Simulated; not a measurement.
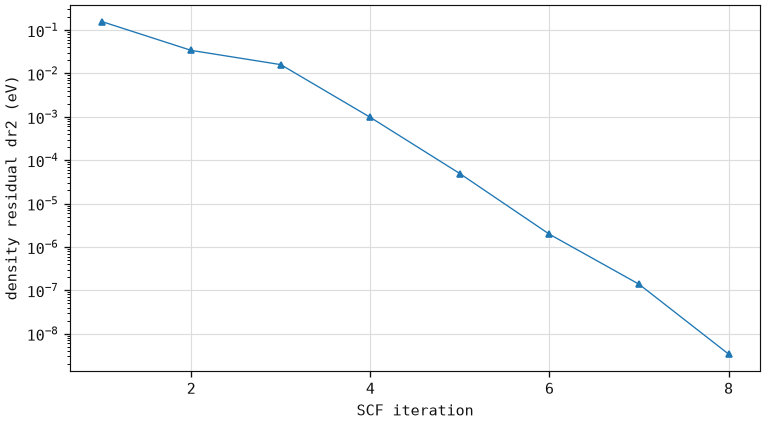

The plot shows the SCF iterations of a calculation: density residual dr2. The starting density is a sum of atomic densities corrected by a trained network.

Li2ZrN2 (5 atoms in the cell), run with an electronic-structure code.

```
crystal:
  lattice:
    - [3.2863257362, 0.0, 0.0]
    - [-1.6431628681, 2.8460415727, 0.0]
    - [0.0, 0.0, 5.4675356845]
  atoms:
    - { symbol: Li, position: [0.6666666667, 0.3333333333, 0.3822173075] }
    - { symbol: Li, position: [0.3333333333, 0.6666666667, 0.6177826925] }
    - { symbol: Zr, position: [0.0, 0.0, 0.0] }
    - { symbol: "N", position: [0.6666666667, 0.3333333333, 0.7773438391] }
    - { symbol: "N", position: [0.3333333333, 0.6666666667, 0.2226561609] }
basis:
  ecutwfc: 500
kpoints:
  mp_grid: { grid: [12, 12, 6] }
hamiltonian:
  xc: r2scan
scf:
  occupations: { method: methfessel_paxton, width: 5.0 }
  max_iter: 60
output:
  forces: true
  eigenvalues: true
  stress: true
```

Run as:
```bash
dft run input.yaml --threads 1 --pin off --max-ram 2560MiB --backend cpu --events-out ev --progress --plain --runs-dir out
```

Q: How did this run end?

A: Converged, in 8 iterations. The residual falls at every step.

Q: Is anything amiss with this input?

A: The input holds a fault (a smearing of electronvolts). The SCF closed all the same, which doesn't make the results meaningful for the real system.

Timing: the run behind this (5 atoms in its input) took 33 s of wall time on one thread of Intel Xeon at 2.5 GHz (Skylake/Cascade Lake), with a peak memory of 0.55 GiB. The host was shared with other jobs. The program was a development build.
